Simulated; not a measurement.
# Single-point calculation, with input and output: CoTe

System: CoTe (P6₃/mmc, 4 atoms in the cell).
Method: DFT PBEsol, scalar-relativistic, plane waves, PAW, spin-polarised.

The structure derives from an entry of the Crystallography Open Database. Figures and captions count atoms from 1; the log counts them from 0 in places.

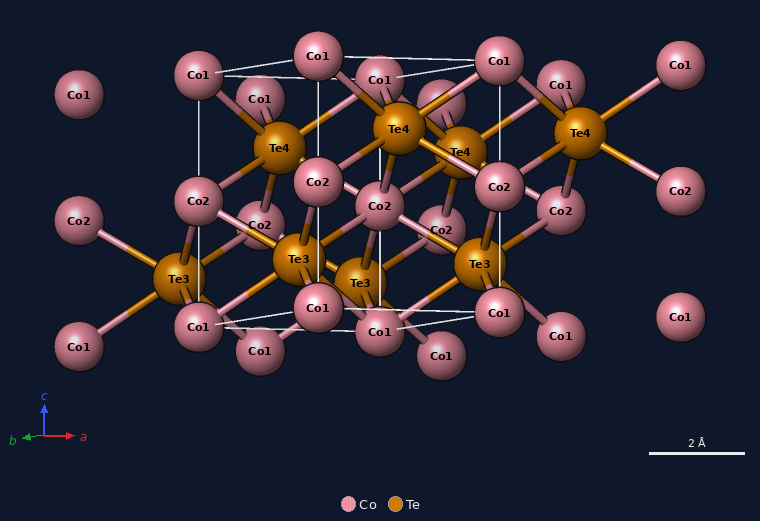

Figure 1. The input geometry (ball-and-stick view of the cell of the calculation, repeated 2 × 2 × 1, seen at an oblique angle; atoms are numbered from 1 in the order of the input).

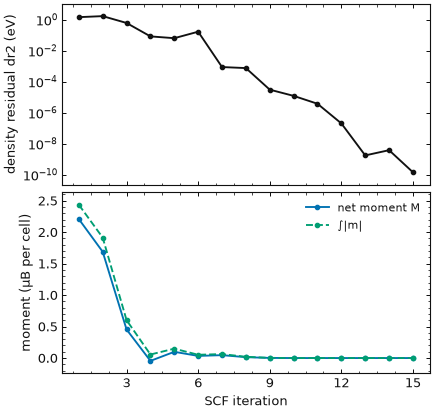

Figure 2. Convergence of the self-consistent field: density residual dr2 and magnetic moment against the SCF iteration. The residual falls unevenly and jumps up by a factor of two or more 2 times on the way down. The net moment goes from 2.2 to 0.0 μB per cell, and ∫|m| falls to zero.

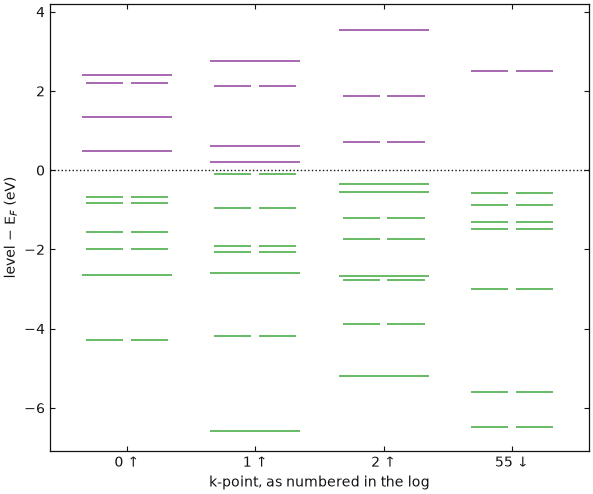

Figure 3. Kohn–Sham levels near the Fermi level (dotted) at the few k-points that the log prints; levels within 0.02 eV of each other stand side by side. The system is metallic on the full mesh.

These pictures come from the run below.

### The input
```yaml
crystal:
  lattice:
    - [3.885998295, 0.0, 0.0]
    - [-1.9429991474, 3.3653732425, 0.0]
    - [0.0, 0.0, 5.3600004667]
  atoms:
    - { symbol: Co, position: [0.0, 0.0, 0.0], spin: 3.0 }
    - { symbol: Co, position: [0.0, 0.0, 0.5], spin: 3.0 }
    - { symbol: Te, position: [0.3333333333, 0.6666666667, 0.25] }
    - { symbol: Te, position: [0.6666666667, 0.3333333333, 0.75] }
basis:
  ecutwfc: 420
  ecutrho_ratio: 4
kpoints:
  mp_grid: { grid: [10, 10, 6] }
hamiltonian:
  xc: pbesol
scf:
  occupations: { method: gaussian, width: 0.05 }
output:
  forces: true
  stress: true
  eigenvalues: true
  populations: true
magnetization:
  spin_polarized: true
```

Run as:
```bash
dft run input.yaml --threads 4 --pin off --max-ram 9216MiB --backend cpu --events-out ev --progress --plain --runs-dir out
```

### The program's output
```
Engine: dft, x86_64-unknown-linux-gnu
Pseudopotentials: kind: paw
Pseudopotential: Co, paw, valence charge 17, recommended cutoff 420 eV (normal), Co.paw
Pseudopotential: Te, paw, valence charge 16, recommended cutoff 420 eV (normal), Te.paw
Functional definition: PBEsol
  exchange = pbesol_x
  correlation = pbesol_c
Crystal: 4 atoms, lattice volume = 70.097 Å³
Basis set: ecut = 420 eV, 1397 PW (Γ), exchange–correlation on 54×54×72 points (8 copies of the dense FFT grid, shifted against one another)
Bands: 44, of which v1, the nominal top of the filled ones, is band 33 counted from 1 (32 counted from 0)
Symmetry: 24 space group operations
Space group: P63/mmc (ITA 194), of the structure as read, at distance tolerance 4.1e-5 Å
Magnetic group: BNS 194.263 (UNI 1493), of the structure as read, at distance tolerance 4.1e-5 Å
k-points: 56 of 600
Non-local potential: Co, projectors of the file, l = 0: 3, l = 1: 2, l = 2: 3, l = 3: 1
Non-local potential: Te, projectors of the file, l = 0: 2, l = 1: 2, l = 2: 2, l = 3: 2
PAW form: soft (Blöchl's): semilocal exchange-correlation on the pseudo side does not see the compensation charge
PAW frozen core: Co, regenerated for the run's functional, and the local potential with it (the file was generated under x = pbe(κ = 0.804, μ = 0.2195149727645171), c = pbe(β = 0.06672455060314922))
PAW frozen core: Te, regenerated for the run's functional, and the local potential with it (the file was generated under x = pbe(κ = 0.804, μ = 0.2195149727645171), c = pbe(β = 0.06672455060314922))
PAW one-centre angular grid: Co, 590 points (default); XC on 64 Gauss nodes
PAW one-centre angular grid: Te, 590 points (default); XC on 64 Gauss nodes
Initial density: superposition of atomic densities (chi_scale 0.1, normalization cell)
Starting moments: Σ|m| = 6 μB on 2 of 4 sites
Initial wavefunctions: pseudopotential atomic-orbital guess
Functional: x = pbesol(κ = 0.804, μ = 0.12345679012345678), c = pbesol(β = 0.046)
iter 1 solved again at ethr=2.20e-3 eV; its pass at ethr=3.10e-3 eV (dr2=1.45e0 eV) is discarded
SCF iter   1: F=—  HF=-23986.518945 eV  |F-HF|=—  |Δ(HF+E_count)|=         —  Δρ=1.40e-1 (↑1.28e-1 ↓1.40e-1)  dr2=1.46e0  dr2_m=1.13e1  M=2.208 μB ∫|m|=2.436 μB  β_m=0.30  ethr=2.20e-3  ⟨swp⟩=1.2  Hψ=25924  notcnv=0
Mixer restart at iter 1: flushing history
preconditioner: auto → Kerker (q_TF=auto, 2.701 Å⁻¹)  [metal: Δε(μ)=0.003 eV  Ē_g=9.280 eV  σ=0.050 eV  W_gap=0.04  n_scr=22 (ndim 8)  ℏωp=24.3 eV  f_vac=0.000  D(μ)=5.79/eV (n_scr^D=60)]
spin=Collinear: Kerker preconditioning applied to the charge; magnetization (m = ρ↑ − ρ↓) channel mixes plain (no charge-response kernel on spin).
SCF iter   2: F=—  HF=-23987.665065 eV  |F-HF|=—  |Δ(HF+E_count)|=    1.15e0  Δρ=1.27e-1 (↑1.05e-1 ↓1.27e-1)  dr2=1.70e0  dr2_m=8.45e0  M=1.689 μB ∫|m|=1.914 μB  β_m=0.36  ethr=2.20e-3  ⟨swp⟩=2.0  Hψ=5993  notcnv=0
SCF iter   3: F=—  HF=-23989.814589 eV  |F-HF|=—  |Δ(HF+E_count)|=    2.15e0  Δρ=6.08e-2 (↑6.08e-2 ↓2.45e-2)  dr2=6.15e-1  dr2_m=1.03e0  M=0.454 μB ∫|m|=0.602 μB  β_m=0.49  ethr=2.20e-3  ⟨swp⟩=3.0  Hψ=11021  notcnv=0  defer=245
SCF iter   4: F=—  HF=-23988.867904 eV  |F-HF|=—  |Δ(HF+E_count)|=   9.47e-1  Δρ=2.33e-2 (↑1.83e-2 ↓2.33e-2)  dr2=8.38e-2  dr2_m=2.47e-1  M=-0.045 μB ∫|m|=0.056 μB  β_m=0.56  ethr=9.32e-4  ⟨swp⟩=2.5  Hψ=8060  notcnv=0  defer=530
SCF iter   5: F=—  HF=-23989.297989 eV  |F-HF|=—  |Δ(HF+E_count)|=   4.30e-1  Δρ=1.14e-2 (↑1.14e-2 ↓4.05e-3)  dr2=6.42e-2  dr2_m=1.41e-2  M=0.099 μB ∫|m|=0.149 μB  β_m=0.78  ethr=1.27e-4  ⟨swp⟩=2.2  Hψ=9412  notcnv=0  defer=530
SCF iter   6: F=—  HF=-23989.379455 eV  |F-HF|=—  |Δ(HF+E_count)|=   8.15e-2  Δρ=1.06e-2 (↑1.06e-2 ↓8.96e-3)  dr2=1.68e-1  dr2_m=8.69e-4  M=0.034 μB ∫|m|=0.052 μB  β_m=0.89  ethr=9.72e-5  ⟨swp⟩=2.1  Hψ=6760  notcnv=0  defer=556
SCF iter   7: F=—  HF=-23989.392440 eV  |F-HF|=—  |Δ(HF+E_count)|=   1.30e-2  Δρ=4.21e-3 (↑3.85e-3 ↓4.21e-3)  dr2=8.82e-4  dr2_m=1.03e-2  M=0.046 μB ∫|m|=0.063 μB  β_m=0.91  ethr=9.72e-5  ⟨swp⟩=2.1  Hψ=9312  notcnv=0  defer=556
SCF iter   8: F=—  HF=-23989.391737 eV  |F-HF|=—  |Δ(HF+E_count)|=   7.04e-4  Δρ=1.46e-3 (↑1.46e-3 ↓5.48e-4)  dr2=7.57e-4  dr2_m=6.07e-4  M=0.014 μB ∫|m|=0.020 μB  β_m=0.96  ethr=1.34e-6  ⟨swp⟩=2.1  Hψ=7395  notcnv=0  defer=546
SCF iter   9: F=—  HF=-23989.391685 eV  |F-HF|=—  |Δ(HF+E_count)|=   5.15e-5  Δρ=2.58e-4 (↑2.58e-4 ↓7.67e-5)  dr2=3.07e-5  dr2_m=1.49e-5  M=0.002 μB ∫|m|=0.003 μB  β_m=0.98  ethr=1.15e-6  ⟨swp⟩=1.5  Hψ=5521  notcnv=0  defer=546
SCF iter  10: F=—  HF=-23989.391677 eV  |F-HF|=—  |Δ(HF+E_count)|=   7.86e-6  Δρ=8.67e-5 (↑4.87e-5 ↓8.67e-5)  dr2=1.22e-5  dr2_m=2.74e-7  M=0.000 μB ∫|m|=0.000 μB  β_m=0.98  ethr=4.65e-8  ⟨swp⟩=2.2  Hψ=7051  notcnv=0  defer=546
SCF iter  11: F=—  HF=-23989.391679 eV  |F-HF|=—  |Δ(HF+E_count)|=   2.06e-6  Δρ=4.24e-5 (↑3.82e-5 ↓4.24e-5)  dr2=3.78e-6  dr2_m=2.98e-9  M=0.000 μB ∫|m|=0.000 μB  β_m=0.99  ethr=1.84e-8  ⟨swp⟩=2.0  Hψ=5433  notcnv=0  defer=546
SCF iter  12: F=—  HF=-23989.391679 eV  |F-HF|=—  |Δ(HF+E_count)|=   1.33e-7  Δρ=1.05e-5 (↑1.05e-5 ↓8.12e-6)  dr2=2.04e-7  dr2_m=9.76e-10  M=-0.000 μB ∫|m|=0.000 μB  β_m=0.99  ethr=5.73e-9  ⟨swp⟩=2.0  Hψ=5503  notcnv=0  defer=546
SCF iter  13: F=—  HF=-23989.391679 eV  |F-HF|=—  |Δ(HF+E_count)|=   1.57e-8  Δρ=1.95e-6 (↑1.95e-6 ↓8.29e-7)  dr2=1.76e-9  dr2_m=1.09e-9  M=-0.000 μB ∫|m|=0.000 μB  β_m=1.00  ethr=3.09e-10  ⟨swp⟩=2.0  Hψ=5747  notcnv=0  defer=546
SCF iter  14: F=—  HF=-23989.391679 eV  |F-HF|=—  |Δ(HF+E_count)|=  1.96e-10  Δρ=1.62e-6 (↑1.62e-6 ↓1.03e-6)  dr2=3.83e-9  dr2_m=5.81e-11  M=-0.000 μB ∫|m|=0.000 μB  β_m=1.00  ethr=2.67e-12  ⟨swp⟩=2.0  Hψ=6904  notcnv=0  defer=546
SCF iter  15: F=-23989.391679 eV  HF=-23989.391679 eV  |F-HF|=1.02e-10  |Δ(HF+E_count)|=  1.53e-10  Δρ=2.86e-7 (↑2.86e-7 ↓2.19e-7)  dr2=1.44e-10  dr2_m=8.56e-13  M=-0.000 μB ∫|m|=0.000 μB  ethr=2.67e-12  ⟨swp⟩=7.0  Hψ=18179  notcnv=0
SCF 1 converged in 15 iterations: F = -23989.391679 eV  dr2 = 1.44e-10
  greatest PAW one-centre occupation: 1.001 electrons in one spin orbital (limit 2), on the Co atom at site 0 (counted from 0), in its partial waves of l = 1
WARN: the starting moments were not kept: the SCF closed with an absolute magnetisation of 2.7e-6 μB, where they sum to 6 μB in size (2 sites). That is at most 0.1 of that sum. Measured as dr2_m measures the in/out step, that magnetisation stands 7.5e-12 eV from none, at or under the dr2_threshold of 1.0e-7 eV: it is no larger than a step whose dr2_m would equal this threshold. The system may hold no moment; this SCF shows only that its start led to no more than that. To try another start: raise the starting moments (crystal.atoms[].spin, magnetization.per_species, magnetization.initial_magnetization, or on a non-collinear deck that types none of these the spinor_matrix: blocks that start its atoms; where the total moment is fixed, keep their sum and leave initial_magnetization as it is; typed ones take the place of any that the run laid by itself, positive ones on a crystal's lanthanoids without a Hubbard term where scf.initial_density.shell_occupations: [] is typed) or, if the notice of its spin-set hold's release reads "site moments contracting" or "site moments show no strong build", lengthen the hold (scf.mixing.spin_hold: { on: { confirm: 4 } }). Each may lead to a state that holds a moment. A second SCF, from the converged charge density, with the starting moments and any scf.initial_density.shell_occupations laid on it anew, would have followed, and was not run: the deck does not ask for one (magnetization.retry_lost_moments is false, the default). To let it run, set magnetization.retry_lost_moments: true and run the deck again, where that key's refused combinations let it; where memory then withholds it, that run's warning says so.
SCF converged after 15 iterations
Magnetization: -0.0000 μB (33.0000 up, 33.0000 down)
Absolute magnetization: 0.0000 μB (∫|ρ↑−ρ↓|, with the PAW one-centre terms)
Spin contamination: 0.0000 ħ² per cell (⟨S²⟩ above its minimum at these occupations)
Per-site moments (μB) at R_I (Å): [(-1.1765269847152413e-6, 1.0779802785662866), (-1.1765269843464627e-6, 1.0779802785662866), (3.5268228035227904e-8, 1.0779802785662866), (3.526822803751967e-8, 1.0779802785662866)]
Free energy (F): -23989.391679 eV
Harris-Foulkes:  -23989.391679 eV  (|F-HF|=1.02e-10)
Internal energy: -23989.388192 eV  (E = F + TS)
E sigma→0 (E₀):  -23989.389936 eV
Entropy (-TS):   -0.003487 eV (-0.872 meV/atom)
Fermi energy:    15.576487 eV
--- Per-component energies (eV) ---
  E_band       = -913.032513
  E_kinetic    = 1275.948670
  E_local      = -8658.176585  (includes V_loc(G=0)·N_el)
  E_nonlocal   = 311.763406
  E_hartree    = 4265.779992
  E_xc         = -562.902198
  E_vxc        = -618.505318  (∫ρ·V_xc dr)
  E_paw        = -12146.736454  (= ΣΔE_a)
  E_vpaw       = -1755.621255  (= ΣTr[D̂ρ^β])
  E_aug_tail   = -0.000243  (compensation charges beyond the density's cutoff)
  E_ewald      = -8476.191249
  E_core_change = 1.126469  (= ΣΔE_core)
  E_smearing   = -0.003487  (= −TS)
  E_closure    = -0.000000  (closes the sum)
  Σ components = -23989.391679   (vs F -23989.391679, Δ=0.00e0)
--- Forces (eV/Å), atoms counted from 1 ---
  atom   1  Co    -0.00000000    -0.00000000     0.00000000
  atom   2  Co     0.00000000     0.00000000     0.00000000
  atom   3  Te    -0.00000000    -0.00000000     0.00000000
  atom   4  Te     0.00000000     0.00000000     0.00000000
  max |Σ_I F_I| component: 1.16e-18 eV/Å
--- Stress (GPa, compression-positive) ---
       -4.791684      -0.000000       0.000000
       -0.000000      -4.791684       0.000000
        0.000000       0.000000      -7.446874
  P = ⅓ Tr σ = -5.6767 GPa (-56.767 kbar)
--- Band table (eV; the first three rows and the last of 112) ---
  k-point 0 ↑: bands = ["-78.6595", "-78.6523", "-42.2270", "-42.1430", "-42.1048", "-42.1048", "-42.0967", "-42.0967", "-22.0891", "-22.0891", "-22.0807", "-22.0789", "-22.0673", "-22.0673", "-22.0643", "-22.0643", "-22.0632", "-22.0632", "1.0118", "4.2401", "8.3639", "11.2992", "11.2992", "12.9218", "13.5914", "13.5914", "14.0156", "14.0156", "14.7600", "14.7600", "14.8879", "14.8879", "16.0679", "16.9098", "17.7767", "17.7767", "17.9862", "20.2165", "21.0050", "21.0050", "23.3979", "23.3979", "24.0682", "24.6933"]
  k-point 1 ↑: bands = ["-78.6590", "-78.6527", "-42.2214", "-42.1487", "-42.1043", "-42.1043", "-42.0972", "-42.0972", "-22.0881", "-22.0881", "-22.0806", "-22.0790", "-22.0704", "-22.0704", "-22.0629", "-22.0629", "-22.0627", "-22.0627", "1.1433", "3.8092", "8.9860", "11.4011", "11.4011", "12.9775", "13.5199", "13.5199", "13.6550", "13.6550", "14.6105", "14.6105", "15.4820", "15.4820", "15.7838", "16.1959", "17.7049", "17.7049", "18.3275", "20.5924", "20.9459", "20.9459", "22.7219", "22.7219", "23.7067", "24.5405"]
  k-point 2 ↑: bands = ["-78.6577", "-78.6540", "-42.2061", "-42.1641", "-42.1028", "-42.1028", "-42.0987", "-42.0987", "-22.0850", "-22.0850", "-22.0802", "-22.0793", "-22.0753", "-22.0753", "-22.0621", "-22.0621", "-22.0614", "-22.0614", "1.5321", "2.9673", "10.3697", "11.7007", "11.7007", "12.8063", "12.8063", "12.9143", "13.8348", "13.8348", "14.3808", "14.3808", "15.0148", "15.2210", "16.2848", "16.2848", "17.4595", "17.4595", "19.1233", "20.8630", "20.9213", "20.9213", "21.7854", "21.7854", "22.9594", "23.0913"]
  k-point 55 ↓: bands = ["-78.6558", "-78.6558", "-42.1850", "-42.1850", "-42.1016", "-42.1016", "-42.1013", "-42.1013", "-22.0867", "-22.0867", "-22.0799", "-22.0799", "-22.0690", "-22.0690", "-22.0609", "-22.0609", "-22.0592", "-22.0592", "3.6158", "3.6158", "9.0988", "9.0988", "9.9814", "9.9814", "12.5816", "12.5816", "14.0910", "14.0910", "14.2787", "14.2787", "14.6898", "14.6898", "14.9899", "14.9899", "18.0780", "18.0780", "21.1222", "21.1222", "22.0895", "22.0895", "23.4089", "23.4089", "24.0959", "24.0959"]
--- Löwdin populations: 4 sites ---
  site symbol       q [e]    m [muB]
     0     Co     16.7706    -0.0000
     1     Co     16.7706    -0.0000
     2     Te     15.9391     0.0000
     3     Te     15.9391     0.0000
  spilling = 0.008799 (of n_electrons = 66.000000)
```

### File populations.tsv
```
# site	symbol	l	j	q_up	q_dn
# orbitals = lowdin
# n_electrons = 66.000000
# spilling = 0.008799
0	Co	0_3S	-	0.994868	0.994868
0	Co	0_4S	-	0.319664	0.319664
0	Co	1_3P	-	2.998925	2.998925
0	Co	2_3D	-	4.071827	4.071828
1	Co	0_3S	-	0.994868	0.994868
1	Co	0_4S	-	0.319664	0.319664
1	Co	1_3P	-	2.998925	2.998925
1	Co	2_3D	-	4.071827	4.071828
2	Te	0_5S	-	0.901734	0.901734
2	Te	1_5P	-	2.068722	2.068722
2	Te	2_4D	-	4.999076	4.999076
3	Te	0_5S	-	0.901734	0.901734
3	Te	1_5P	-	2.068722	2.068722
3	Te	2_4D	-	4.999076	4.999076
```

### Summary

- outcome: converged
- space group (tolerance 0.01 Å): P6₃/mmc (194)
- electrons treated: 66
- free energy: −23989.3917 eV
- Fermi energy: 15.576 eV
- gap on the k-point mesh: none (metallic)
- net moment of the cell: 0.00 μB
- integrated absolute moment: 0.00 μB
- pressure: −5.68 GPa
- largest force (length of the vector): under 0.001 eV/Å
- hardware: 4 threads of Intel Xeon (Sapphire Rapids), 64 GiB of memory available, shared host
- wall time: 6.8 s (CPU time 24 s)
- peak memory: 0.64 GiB

The program warns: some starting moments were not kept. The cell is under a tension of 5.7 GPa at this level, so it is not at its equilibrium volume.
